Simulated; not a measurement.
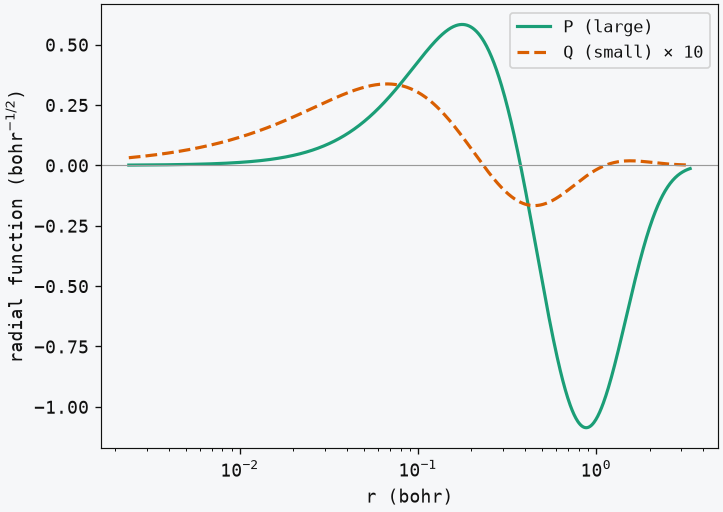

The large and small radial components of one occupied spinor. It is 3p1/2. The spinor has κ = 1: the large component has l = 1 and 1 radial node (r = 0.377 bohr), the small one has l = 0. The small component carries 0.022 % of the norm; ⟨r⟩ = 1.01 bohr and the eigenvalue is −109.2 eV. The nodes of P give n − l − 1 and its extent picks the shell; Q has as many nodes as P for κ < 0 and one more for κ > 0.

# Sc⁵⁺: atomic calculation

System: the Sc⁵⁺ ion in the configuration [He] 2s2 2p5 3s2 3p5 (2p1/2: 2, 2p3/2: 3, 3p1/2: 2, 3p3/2: 3).
Method: Dirac Kohn-Sham, relativistic LDA (MacDonald-Vosko exchange, VWN5 correlation), spin-unpolarised, spherical densities, finite nucleus (the in-house radial solver).

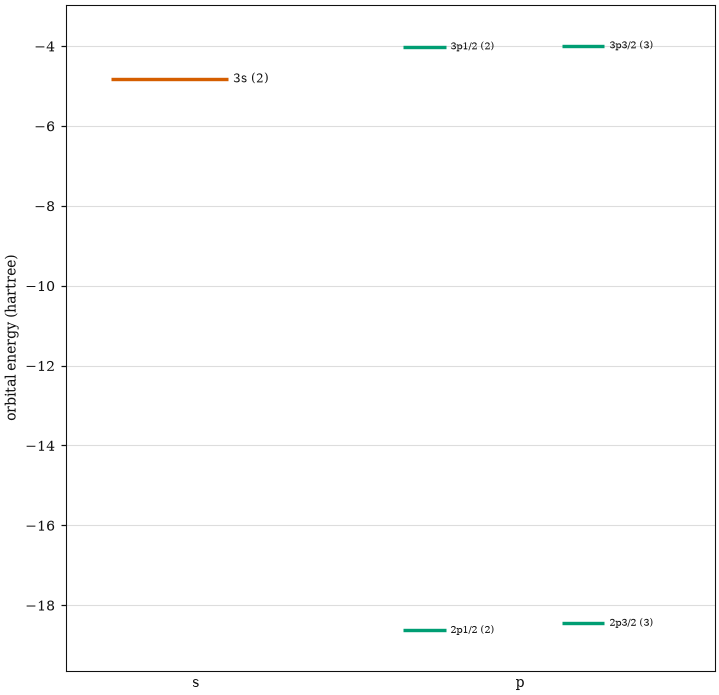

The outer levels are drawn by angular momentum (occupations in brackets, the lower j at the left of each column). The highest occupied level is 3p3/2 at −3.99 hartree. The highest 3 occupied levels, from the top down, are 3p3/2 (−3.99 hartree), 3p1/2 (−4.01 hartree), 3s (−4.82 hartree). Spin-orbit splittings: 3p 0.0259 hartree, 2p 0.179 hartree. The open 2p shell lies under a filled one.

Input and output of the run follow.

Input:
```
Z 21
configuration [He] 2s2 2p2 2p3 3s2 3p2 3p3
relativity Dirac
functional lda_x_rel,vwn5
spin unpolarised
j_filling energy
nucleus finite rms 3.5459 fm
c 137.035999084
```

Energies in input and log are in hartree, lengths in bohr (the nuclear radius in fm).

The program's output:
```
1s1/2   1   2.0000        -165.80012216
2s1/2   1   2.0000         -21.46343687
2p1/2   1   2.0000         -18.62400578
2p3/2   1   3.0000         -18.44549379
3s1/2   1   2.0000          -4.81763030
3p1/2   1   2.0000          -4.01126094
3p3/2   1   3.0000          -3.98539040
Etot -740.1231746058936
Ekin 745.6579179668704
Encl -1706.5927065764586
Eh 253.72963062417625
Exc -32.918016620481694
err 7.84081252428803e-10
it 13
```

Results in brief:

```
                       quantity                      value
                        outcome                  converged
                   total energy        −740.123175 hartree
                 kinetic energy         745.657918 hartree
        electron–nucleus energy         −1706.5927 hartree
                 Hartree energy         253.729631 hartree
    exchange–correlation energy         −32.918017 hartree
radius at density 0.001 e/bohr³                  2.43 bohr
                 SCF iterations                         13
                       hardware  1 CPU thread, shared host
```

Run time: the run behind this took 0.08 s (wall time) on one thread (processor not recorded).
